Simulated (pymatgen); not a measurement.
# Two forms of CaZn told apart by their powder lines

CaZn is shown here in two structures: orthorhombic Cmcm with a = 4.203 Å, b = 11.201 Å and c = 4.450 Å, and trigonal R3̄m with a = 4.900 Å and c = 7.984 Å; both cells were computed by DFT. Both patterns are computed, not measured: kinematic X-ray intensities for Co Kα radiation (1.7903 Å) from 5° to 65°, with the atoms at rest and neutral spherical atoms. Lines under 1 % of the strongest are left out.

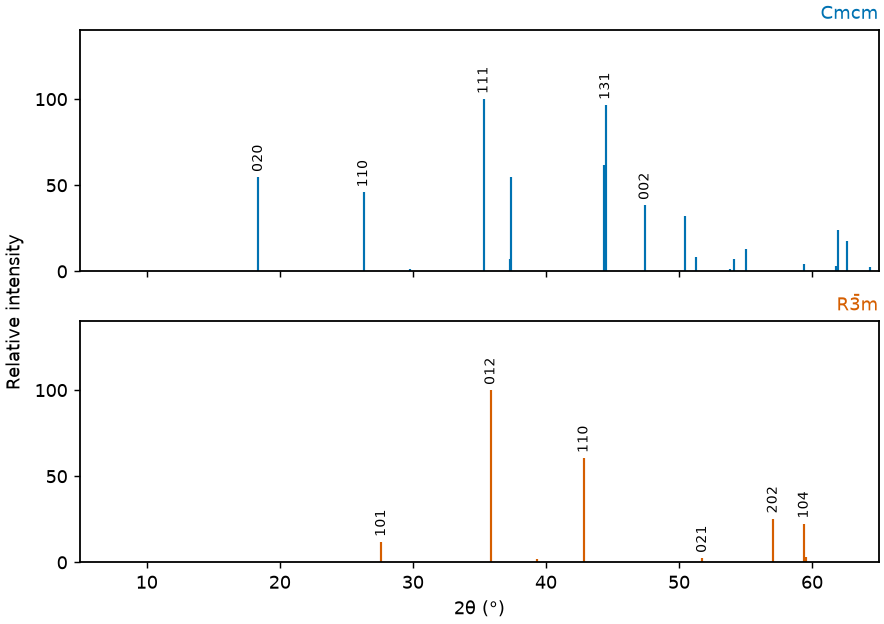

A line at 44.49° (97 %) points to Cmcm: R3̄m has none within 0.6° of it. A line at 42.86° (61 %) points to R3̄m: Cmcm has none within 0.6° of it. The Cmcm form takes 26.2 Å³ an atom, the R3̄m form 27.7 Å³. The simulation doesn't tell which of the two is stable.

What the underlying runs cost (pymatgen, X-ray powder pattern, CaZn): 2 runs, 1.6 s each, on 1 thread of Arm Neoverse V1, shared host.
